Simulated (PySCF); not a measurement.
**SbSe⁻ (triplet): changing the method**

Aim: see what other levels and later steps give for SbSe⁻ (triplet).

The runs use PySCF 2.14.0; each script names its method and basis.

7 further runs of the same task are left out: 3 for a known fault of the program, 4 that didn't finish.

**1. Where the work starts**

SbSe⁻ (triplet): 2 atoms, charge -1, spin multiplicity 3.

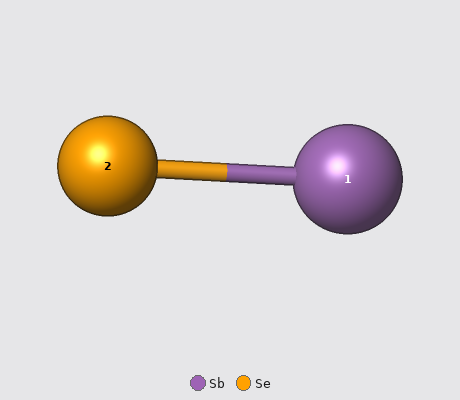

The starting geometry (antimony purple, selenium orange); atoms are numbered from 1 in the order of the file.

**2. The run that the others are compared with**

input.py reads:

```python
from pyscf import gto, scf, mp

mol = gto.M(
    atom='Sb 0 0 0; Se 0 0 2.58',
    basis='x2c-svpall',
    charge=-1,
    spin=2,
    verbose=4,
)
mf = scf.UHF(mol)
mf = mf.sfx2c1e()
mf.kernel()
mp.MP2(mf, frozen=27).kernel()
mf.dip_moment()
print('orbital energies (hartree):', [e[max(0, n-3):n+3].round(4) for e, n in zip(mf.mo_energy, mol.nelec)])
```

The run is started by

```bash
$ OMP_NUM_THREADS=1 python input.py
```

The program printed:

```text
PySCF version 2.14.0

[INPUT] verbose = 4
[INPUT] num. atoms = 2
[INPUT] num. electrons = 86
[INPUT] charge = -1
[INPUT] spin (= nelec alpha-beta = 2S) = 2
[INPUT] symmetry False subgroup None
[INPUT] Mole.unit = angstrom
[INPUT] Symbol           X                Y                Z      unit          X                Y                Z       unit  Magmom
[INPUT]  1 Sb     0.000000000000   0.000000000000   0.000000000000 AA    0.000000000000   0.000000000000   0.000000000000 Bohr   0.0
[INPUT]  2 Se     0.000000000000   0.000000000000   2.580000000000 AA    0.000000000000   0.000000000000   4.875493401378 Bohr   0.0

nuclear repulsion = 355.656311525302
number of shells = 6
number of NR pGTOs = 179
number of NR cGTOs = 68
basis = x2c-svpall
ecp = {}

******** <class 'pyscf.x2c.sfx2c1e.sfX2C1eUHF'> ********
method = sfX2C1eUHF
initial guess = minao
damping factor = 0
level_shift factor = 0
DIIS = <class 'pyscf.scf.diis.CDIIS'>
diis_start_cycle = 1
diis_space = 8
diis_damp = 0
SCF conv_tol = 1e-09
SCF conv_tol_grad = None
SCF max_cycles = 50
direct_scf = True
direct_scf_tol = 1e-13
number electrons alpha = 44  beta = 42

******** <class 'pyscf.x2c.sfx2c1e.SpinFreeX2CHelper'> ********
approx = 1e
xuncontract = 1
Set gradient conv threshold to 3.16228e-05
init E= -8904.66833178344
[... the frontier-level lines of each cycle are left out ...]

cycle= 1 E= -8905.07394405143  delta_E= -0.406  |g|= 0.206  |ddm|= 1.42
cycle= 2 E= -8905.09815866548  delta_E= -0.0242  |g|= 0.158  |ddm|= 0.605
cycle= 3 E= -8905.11412849416  delta_E= -0.016  |g|= 0.0282  |ddm|= 0.24
cycle= 4 E= -8905.11532547132  delta_E= -0.0012  |g|= 0.0131  |ddm|= 0.0646
cycle= 5 E= -8905.11591209712  delta_E= -0.000587  |g|= 0.00674  |ddm|= 0.0561
cycle= 6 E= -8905.11620108381  delta_E= -0.000289  |g|= 0.00403  |ddm|= 0.0444
cycle= 7 E= -8905.11632502277  delta_E= -0.000124  |g|= 0.00203  |ddm|= 0.0363
cycle= 8 E= -8905.11635374579  delta_E= -2.87e-05  |g|= 0.00113  |ddm|= 0.0185
cycle= 9 E= -8905.11636202365  delta_E= -8.28e-06  |g|= 0.000776  |ddm|= 0.009
cycle= 10 E= -8905.11636672559  delta_E= -4.7e-06  |g|= 0.000463  |ddm|= 0.00736
cycle= 11 E= -8905.11636885132  delta_E= -2.13e-06  |g|= 0.000142  |ddm|= 0.00759
cycle= 12 E= -8905.11636896379  delta_E= -1.12e-07  |g|= 3.38e-05  |ddm|= 0.00168
cycle= 13 E= -8905.11636896622  delta_E= -2.43e-09  |g|= 2.26e-05  |ddm|= 0.00027
cycle= 14 E= -8905.11636896698  delta_E= -7.64e-10  |g|= 5.09e-06  |ddm|= 0.000102
Extra cycle  E= -8905.11636896703  delta_E= -4.37e-11  |g|= 2.59e-06  |ddm|= 1.15e-05
converged SCF energy = -8905.11636896703  <S^2> = 2.0248778  2S+1 = 3.0165396

******** <class 'pyscf.mp.ump2.UMP2'> ********
nocc = (np.int64(17), np.int64(15)), nmo = (41, 41)
frozen orbitals 27
E(UMP2) = -8905.43627009163  E_corr = -0.319901124603806
E(SCS-UMP2) = -8905.40985290992  E_corr = -0.293483942888496
E_corr(same-spin) = -0.104304699964698
E_corr(oppo-spin) = -0.215596424639109
Dipole moment(X, Y, Z, Debye): -0.00000,  0.00000, -8.50341
orbital energies (hartree): [array([-0.1471, -0.0749, -0.0749,  0.2906,  0.4576,  0.621 ]), array([-0.1321, -0.0898, -0.0898,  0.2311,  0.2311,  0.316 ])]
```

Run time: 2.8 s. Hardware: 1 thread of Arm Neoverse V1, shared host; peak memory 0.18 GiB.

It gives: E(SCF) = -8905.116369 Eh, 14 cycles, E(MP2) − E(SCF) = -0.31990 Eh, ⟨S²⟩ = 2.025.

The bond length is a typed value, not an optimised one. The dipole of an ion depends on the origin. The triplet is typed in the script; nothing here shows that it is the ground state.

**3. B3pw91 (UKS)**

Run 1 changes functional: none (Hartree–Fock) → b3pw91; SCF type: UHF → UKS; step after the SCF: mp2 → analyze.

input.py reads:

```python
from pyscf import gto, dft

mol = gto.M(
    atom='Sb 0 0 0; Se 0 0 2.58',
    basis='x2c-svpall',
    charge=-1,
    spin=2,
    verbose=4,
)
mf = dft.UKS(mol, xc='b3pw91')
mf = mf.sfx2c1e()
mf.kernel()
mf.analyze()
print('orbital energies (hartree):', [e[max(0, n-3):n+3].round(4) for e, n in zip(mf.mo_energy, mol.nelec)])
```

The run is started by

```bash
$ OMP_NUM_THREADS=1 python input.py
```

The program printed:

```text
[... 20 set-up lines left out, the same as in an earlier log ...]
******** <class 'pyscf.x2c.sfx2c1e.sfX2C1eUKS'> ********
method = sfX2C1eUKS
[... 13 set-up lines left out, the same as in an earlier log ...]
XC library pyscf.dft.libxc version 7.0.0
    S. Lehtola, C. Steigemann, M. J.T. Oliveira, and M. A.L. Marques.,  SoftwareX 7, 1–5 (2018)
XC functionals = b3pw91
    A. D. Becke.,  J. Chem. Phys. 98, 5648 (1993)
radial grids:
    Treutler-Ahlrichs [JCP 102, 346 (1995); DOI:10.1063/1.469408] (M4) radial grids
[... 1 set-up line left out, the same as in an earlier log ...]
becke partition: Becke, JCP 88, 2547 (1988); DOI:10.1063/1.454033
pruning grids: <function nwchem_prune>
grids dens level: 3
symmetrized grids: False
atomic radii adjust function: <function treutler_atomic_radii_adjust>
small_rho_cutoff = 0
[... 5 set-up lines left out, the same as in an earlier log ...]
tot grids = 42384
init E= -8909.61379671331
[... the frontier-level lines of each cycle are left out ...]

cycle= 1 E= -8909.82873336557  delta_E= -0.215  |g|= 0.251  |ddm|= 1.46
cycle= 2 E= -8909.41939013794  delta_E= 0.409  |g|= 0.693  |ddm|= 1.49
cycle= 3 E= -8909.88305025536  delta_E= -0.464  |g|= 0.0762  |ddm|= 1.19
cycle= 4 E= -8909.88639811308  delta_E= -0.00335  |g|= 0.0215  |ddm|= 0.172
cycle= 5 E= -8909.88667746634  delta_E= -0.000279  |g|= 0.00638  |ddm|= 0.0416
cycle= 6 E= -8909.88670824104  delta_E= -3.08e-05  |g|= 0.00111  |ddm|= 0.0113
cycle= 7 E= -8909.88670977466  delta_E= -1.53e-06  |g|= 0.000242  |ddm|= 0.00278
cycle= 8 E= -8909.8867098647  delta_E= -9e-08  |g|= 9.4e-05  |ddm|= 0.000767
cycle= 9 E= -8909.88670987883  delta_E= -1.41e-08  |g|= 3.26e-05  |ddm|= 0.000317
cycle= 10 E= -8909.88670988139  delta_E= -2.56e-09  |g|= 4.63e-06  |ddm|= 0.000188
cycle= 11 E= -8909.88670988143  delta_E= -3.46e-11  |g|= 1.44e-06  |ddm|= 1.46e-05
Extra cycle  E= -8909.88670988143  delta_E= -3.64e-12  |g|= 2.41e-06  |ddm|= 6.82e-06
converged SCF energy = -8909.88670988143  <S^2> = 2.0037959  2S+1 = 3.0025296
**** SCF Summaries ****
Total Energy =                       -8909.886709881429852
Nuclear Repulsion Energy =             355.656311525302385
One-electron Energy =               -13010.967015549244024
Two-electron Energy =                 3745.423994142510765
Two-electron Coulomb Energy =         4006.639606762367748
DFT Exchange-Correlation Energy =     -261.215612619857040
**** MO energy ****
                             alpha | beta                alpha | beta
MO #1   energy= -1114.17064931175  | -1114.1693156121   occ= 1 | 1
MO #2   energy= -460.526646153713  | -460.525585693165  occ= 1 | 1
MO #3   energy= -170.024364649172  | -170.023769554051  occ= 1 | 1
MO #4   energy= -152.728172393903  | -152.72752852662   occ= 1 | 1
MO #5   energy= -152.728172393898  | -152.726646274175  occ= 1 | 1
MO #6   energy= -152.727990718567  | -152.726646274171  occ= 1 | 1
MO #7   energy= -59.4124250278486  | -59.4119161904836  occ= 1 | 1
MO #8   energy= -52.2217362749364  | -52.221483813847   occ= 1 | 1
MO #9   energy= -52.2203521765174  | -52.219005983957   occ= 1 | 1
MO #10  energy= -52.2203521764942  | -52.2190059839339  occ= 1 | 1
MO #11  energy= -33.4379485784979  | -33.4365960116383  occ= 1 | 1
MO #12  energy= -27.7510180878616  | -27.7503882149187  occ= 1 | 1
MO #13  energy= -27.750927374495   | -27.7487037544825  occ= 1 | 1
MO #14  energy= -27.7509273744707  | -27.7487037544584  occ= 1 | 1
MO #15  energy= -19.0096833589097  | -19.0089890562912  occ= 1 | 1
MO #16  energy= -19.0095369418352  | -19.0085757764405  occ= 1 | 1
MO #17  energy= -19.0095369418037  | -19.008575776409   occ= 1 | 1
MO #18  energy= -19.0092440708627  | -19.0075884404556  occ= 1 | 1
MO #19  energy= -19.0092435728336  | -19.0075879433357  occ= 1 | 1
MO #20  energy= -7.83495967132323  | -7.83338208078787  occ= 1 | 1
MO #21  energy= -5.56936302339083  | -5.56892001795374  occ= 1 | 1
MO #22  energy= -5.56318213873799  | -5.56050663861233  occ= 1 | 1
MO #23  energy= -5.56318213871343  | -5.56050663858776  occ= 1 | 1
MO #24  energy= -5.43391615114395  | -5.43035460152066  occ= 1 | 1
MO #25  energy= -3.67109631276098  | -3.66975710382106  occ= 1 | 1
MO #26  energy= -3.67036376316148  | -3.66516993770293  occ= 1 | 1
MO #27  energy= -3.67036376315412  | -3.66516993769514  occ= 1 | 1
MO #28  energy= -1.81173893403887  | -1.81072749733951  occ= 1 | 1
MO #29  energy= -1.80972984647384  | -1.80824967841015  occ= 1 | 1
MO #30  energy= -1.80972984646003  | -1.8082496783962   occ= 1 | 1
MO #31  energy= -1.80447548526906  | -1.801657089172    occ= 1 | 1
MO #32  energy= -1.80446845717733  | -1.80165001648233  occ= 1 | 1
MO #33  energy= -1.08015698169172  | -1.07674325133704  occ= 1 | 1
MO #34  energy= -1.07868365091786  | -1.0742111732486   occ= 1 | 1
MO #35  energy= -1.07868365088687  | -1.0742111732172   occ= 1 | 1
MO #36  energy= -1.07783319907008  | -1.0701319566768   occ= 1 | 1
MO #37  energy= -1.07783252612303  | -1.07013135894288  occ= 1 | 1
MO #38  energy= -0.448606906483624 | -0.431387314493837 occ= 1 | 1
MO #39  energy= -0.304201221723018 | -0.260320451510468 occ= 1 | 1
MO #40  energy= -0.0724801634012397 | -0.0596070991784954 occ= 1 | 1
MO #41  energy= -0.0491786568700366 | -0.0159345700941494 occ= 1 | 1
MO #42  energy= -0.0491786568633552 | -0.0159345700842741 occ= 1 | 1
MO #43  energy= 0.0169658868592402 | 0.103792276042214  occ= 1 | 0
MO #44  energy= 0.0169658868659496 | 0.103792276045014  occ= 1 | 0
MO #45  energy= 0.165030935637394  | 0.181401423832391  occ= 0 | 0
MO #46  energy= 0.334215121892261  | 0.358444630346201  occ= 0 | 0
MO #47  energy= 0.48516398980872   | 0.510985475280734  occ= 0 | 0
MO #48  energy= 0.485163989823187  | 0.510985475295257  occ= 0 | 0
MO #49  energy= 0.491756806700401  | 0.531759580112867  occ= 0 | 0
MO #50  energy= 0.491756880810353  | 0.544962236261144  occ= 0 | 0
MO #51  energy= 0.517561031633449  | 0.544962427208826  occ= 0 | 0
MO #52  energy= 0.537557274381986  | 0.549748213525733  occ= 0 | 0
MO #53  energy= 0.66462815703816   | 0.696353197076039  occ= 0 | 0
MO #54  energy= 0.66462815703939   | 0.696353197078278  occ= 0 | 0
MO #55  energy= 0.729381471607202  | 0.751987907019738  occ= 0 | 0
MO #56  energy= 0.729382341197347  | 0.751988707014826  occ= 0 | 0
MO #57  energy= 0.743973037933674  | 0.75515949585386   occ= 0 | 0
MO #58  energy= 0.74397303794683   | 0.757041476735415  occ= 0 | 0
MO #59  energy= 0.74516362632205   | 0.757041476748927  occ= 0 | 0
MO #60  energy= 0.843117133774657  | 0.854819417272891  occ= 0 | 0
MO #61  energy= 0.860832392695548  | 0.878917149114791  occ= 0 | 0
MO #62  energy= 0.860832392713179  | 0.878917149132354  occ= 0 | 0
MO #63  energy= 1.11993982590648   | 1.13140579092518   occ= 0 | 0
MO #64  energy= 3.31505307446118   | 3.32561686590179   occ= 0 | 0
MO #65  energy= 3.31507436107213   | 3.32563707607371   occ= 0 | 0
MO #66  energy= 3.35133524951915   | 3.35692049901836   occ= 0 | 0
MO #67  energy= 3.35133524953143   | 3.35692049902935   occ= 0 | 0
MO #68  energy= 3.49900550352681   | 3.50312063650974   occ= 0 | 0

To work with the spin densities directly, `use mulliken_meta_spin()` only printing them here.

 ** Mulliken spin pop alpha/beta on meta-lowdin orthogonal AOs **
 ** Mulliken Spin Density (per AO)  **
spin_pop of  0 Sb 1s        0.00000
spin_pop of  0 Sb 2s       -0.00000
spin_pop of  0 Sb 3s       -0.00000
spin_pop of  0 Sb 4s        0.00000
spin_pop of  0 Sb 5s        0.00509
spin_pop of  0 Sb 6s        0.00049
spin_pop of  0 Sb 2px       0.00000
spin_pop of  0 Sb 2py       0.00000
spin_pop of  0 Sb 2pz       0.00000
spin_pop of  0 Sb 3px       0.00000
spin_pop of  0 Sb 3py       0.00000
spin_pop of  0 Sb 3pz       0.00000
spin_pop of  0 Sb 4px       0.00000
spin_pop of  0 Sb 4py       0.00000
spin_pop of  0 Sb 4pz      -0.00000
spin_pop of  0 Sb 5px       0.75043
spin_pop of  0 Sb 5py       0.75043
spin_pop of  0 Sb 5pz       0.02114
spin_pop of  0 Sb 6px       0.00026
spin_pop of  0 Sb 6py       0.00026
spin_pop of  0 Sb 6pz      -0.00010
spin_pop of  0 Sb 3dxy     -0.00000
spin_pop of  0 Sb 3dyz     -0.00000
spin_pop of  0 Sb 3dz^2    -0.00000
spin_pop of  0 Sb 3dxz     -0.00000
spin_pop of  0 Sb 3dx2-y2   -0.00000
spin_pop of  0 Sb 4dxy     -0.00016
spin_pop of  0 Sb 4dyz     -0.00009
spin_pop of  0 Sb 4dz^2    -0.00010
spin_pop of  0 Sb 4dxz     -0.00009
spin_pop of  0 Sb 4dx2-y2   -0.00016
spin_pop of  0 Sb 5dxy      0.00016
spin_pop of  0 Sb 5dyz      0.00045
spin_pop of  0 Sb 5dz^2     0.00008
spin_pop of  0 Sb 5dxz      0.00045
spin_pop of  0 Sb 5dx2-y2    0.00016
spin_pop of  1 Se 1s        0.00000
spin_pop of  1 Se 2s        0.00000
spin_pop of  1 Se 3s       -0.00000
spin_pop of  1 Se 4s        0.00244
spin_pop of  1 Se 5s        0.00050
spin_pop of  1 Se 2px       0.00000
spin_pop of  1 Se 2py       0.00000
spin_pop of  1 Se 2pz       0.00000
spin_pop of  1 Se 3px       0.00000
spin_pop of  1 Se 3py       0.00000
spin_pop of  1 Se 3pz      -0.00000
spin_pop of  1 Se 4px       0.24883
spin_pop of  1 Se 4py       0.24883
spin_pop of  1 Se 4pz      -0.02947
spin_pop of  1 Se 5px       0.00056
spin_pop of  1 Se 5py       0.00056
spin_pop of  1 Se 5pz       0.00015
spin_pop of  1 Se 3dxy     -0.00003
spin_pop of  1 Se 3dyz     -0.00002
spin_pop of  1 Se 3dz^2    -0.00002
spin_pop of  1 Se 3dxz     -0.00002
spin_pop of  1 Se 3dx2-y2   -0.00003
spin_pop of  1 Se 4dxy      0.00003
spin_pop of  1 Se 4dyz     -0.00044
spin_pop of  1 Se 4dz^2    -0.00023
spin_pop of  1 Se 4dxz     -0.00044
spin_pop of  1 Se 4dx2-y2    0.00003
spin_pop of  1 Se 5dxy      0.00000
spin_pop of  1 Se 5dyz      0.00002
spin_pop of  1 Se 5dz^2     0.00001
spin_pop of  1 Se 5dxz      0.00002
spin_pop of  1 Se 5dx2-y2    0.00000
 ** Mulliken Spin Density (per atom)  **
spin density of  0 Sb =      1.52869
spin density of  1 Se =      0.47131
 ** Mulliken pop alpha/beta on meta-lowdin orthogonal AOs **
 ** Mulliken pop       alpha | beta **
pop of  0 Sb 1s        1.00000 | 1.00000
pop of  0 Sb 2s        1.00000 | 1.00000
pop of  0 Sb 3s        1.00000 | 1.00000
pop of  0 Sb 4s        1.00000 | 1.00000
pop of  0 Sb 5s        0.96214 | 0.95705
pop of  0 Sb 6s        0.00303 | 0.00254
pop of  0 Sb 2px       1.00000 | 1.00000
pop of  0 Sb 2py       1.00000 | 1.00000
pop of  0 Sb 2pz       1.00000 | 1.00000
pop of  0 Sb 3px       1.00000 | 1.00000
pop of  0 Sb 3py       1.00000 | 1.00000
pop of  0 Sb 3pz       0.99999 | 0.99999
pop of  0 Sb 4px       1.00000 | 1.00000
pop of  0 Sb 4py       1.00000 | 1.00000
pop of  0 Sb 4pz       0.99998 | 0.99998
pop of  0 Sb 5px       0.99852 | 0.24809
pop of  0 Sb 5py       0.99852 | 0.24809
pop of  0 Sb 5pz       0.47172 | 0.45058
pop of  0 Sb 6px       0.00030 | 0.00004
pop of  0 Sb 6py       0.00030 | 0.00004
pop of  0 Sb 6pz       0.00134 | 0.00145
pop of  0 Sb 3dxy      1.00000 | 1.00000
pop of  0 Sb 3dyz      1.00000 | 1.00000
pop of  0 Sb 3dz^2     0.99999 | 0.99999
pop of  0 Sb 3dxz      1.00000 | 1.00000
pop of  0 Sb 3dx2-y2    1.00000 | 1.00000
pop of  0 Sb 4dxy      0.99979 | 0.99995
pop of  0 Sb 4dyz      0.99982 | 0.99991
pop of  0 Sb 4dz^2     0.99974 | 0.99984
pop of  0 Sb 4dxz      0.99982 | 0.99991
pop of  0 Sb 4dx2-y2    0.99979 | 0.99995
pop of  0 Sb 5dxy      0.00021 | 0.00005
pop of  0 Sb 5dyz      0.00265 | 0.00221
pop of  0 Sb 5dz^2     0.00192 | 0.00183
pop of  0 Sb 5dxz      0.00265 | 0.00221
pop of  0 Sb 5dx2-y2    0.00021 | 0.00005
pop of  1 Se 1s        1.00000 | 1.00000
pop of  1 Se 2s        1.00000 | 1.00000
pop of  1 Se 3s        0.99998 | 0.99998
pop of  1 Se 4s        0.96233 | 0.95989
pop of  1 Se 5s        0.00188 | 0.00138
pop of  1 Se 2px       1.00000 | 1.00000
pop of  1 Se 2py       1.00000 | 1.00000
pop of  1 Se 2pz       1.00000 | 1.00000
pop of  1 Se 3px       0.99999 | 0.99999
pop of  1 Se 3py       0.99999 | 0.99999
pop of  1 Se 3pz       0.99998 | 0.99998
pop of  1 Se 4px       0.99687 | 0.74804
pop of  1 Se 4py       0.99687 | 0.74804
pop of  1 Se 4pz       0.59359 | 0.62306
pop of  1 Se 5px       0.00132 | 0.00077
pop of  1 Se 5py       0.00132 | 0.00077
pop of  1 Se 5pz       0.00052 | 0.00037
pop of  1 Se 3dxy      0.99987 | 0.99990
pop of  1 Se 3dyz      0.99986 | 0.99988
pop of  1 Se 3dz^2     0.99985 | 0.99986
pop of  1 Se 3dxz      0.99986 | 0.99988
pop of  1 Se 3dx2-y2    0.99987 | 0.99990
pop of  1 Se 4dxy      0.00011 | 0.00008
pop of  1 Se 4dyz      0.00064 | 0.00107
pop of  1 Se 4dz^2     0.00198 | 0.00221
pop of  1 Se 4dxz      0.00064 | 0.00107
pop of  1 Se 4dx2-y2    0.00011 | 0.00008
pop of  1 Se 5dxy      0.00002 | 0.00001
pop of  1 Se 5dyz      0.00004 | 0.00002
pop of  1 Se 5dz^2     0.00003 | 0.00003
pop of  1 Se 5dxz      0.00004 | 0.00002
pop of  1 Se 5dx2-y2    0.00002 | 0.00001
In total            44.00000 | 42.00000
 ** Mulliken atomic charges   ( Nelec_alpha | Nelec_beta ) **
charge of  0Sb =     -0.35615  (    26.44242     24.91373 )
charge of  1Se =     -0.64385  (    17.55758     17.08627 )
Dipole moment(X, Y, Z, Debye): -0.00000,  0.00000, -7.12528
orbital energies (hartree): [array([-0.0492,  0.017 ,  0.017 ,  0.165 ,  0.3342,  0.4852]), array([-0.0596, -0.0159, -0.0159,  0.1038,  0.1038,  0.1814])]
```

Run time: 8 s. Hardware: 1 thread of Arm Neoverse V1, shared host; peak memory 0.3 GiB.

This run: E(SCF) = -8909.886710 Eh, 11 cycles, ⟨S²⟩ = 2.004.

[end of part 1 of 4]
